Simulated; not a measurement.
# BN seen along its three axes

BN, hexagonal, space group P6₃/mmc (No. 194), a = 2.506 Å and c = 6.615 Å. Cell and atoms were relaxed with PBE with D3(BJ) dispersion.

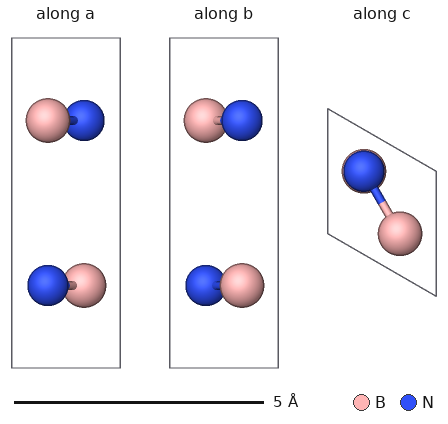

Down c the outline of the cell is a rhombus with angles of 60° and 120°, 2.51 Å on a side. The other two views show the cell's height c = 6.61 Å.

Atoms that lie behind one another merge in such a view: the 4 balls drawn show at 4 places down a, 4 places down b and 2 places down c.

Run time: 2.1 s on 4 threads of Intel Xeon Platinum 8259CL at 2.50GHz (Skylake/Cascade Lake), shared host (cell relaxation, PBE+D3(BJ), BN, 4 atoms, k-mesh 12×12×4, cutoff 420 eV).
